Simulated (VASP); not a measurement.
# K₂Te: zone-centre modes as displacements

K₂Te (space group Fm3̄m, No. 225), with a = 7.934 Å. The arrows show how the atoms move in two of the vibrations at the zone centre; half a period later all arrows turn round. Modes computed with LDA in VASP (10 × 10 × 10 k-points), at the computed lattice constants.

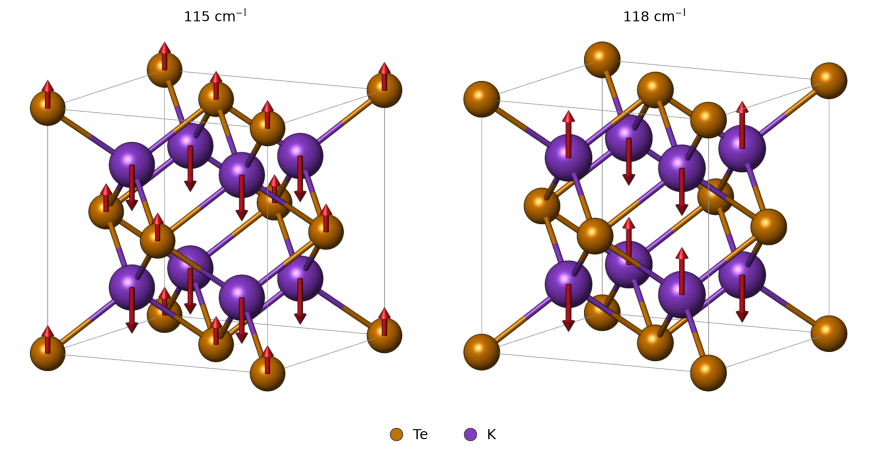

- The mode at 115 cm⁻¹ is threefold, so the motion can also point elsewhere; in it K has 62 % of the kinetic energy. It absorbs infrared light.
- The mode at 118 cm⁻¹ is threefold, so the motion can also point elsewhere; in it the Te atom stays at rest and the K atoms move. It absorbs no infrared light.
- For polar vibrations these are the transverse frequencies; the longitudinal partner, which the crystal's own electric field lifts, lies higher.

Run time: 25 min on 4 MPI ranks of Intel Xeon Platinum 8259CL at 2.50GHz (Skylake/Cascade Lake), shared host (VASP, DFPT phonons and dielectric response, LDA, K2Te, 3 atoms, k-mesh 10×10×10, cutoff 500 eV).
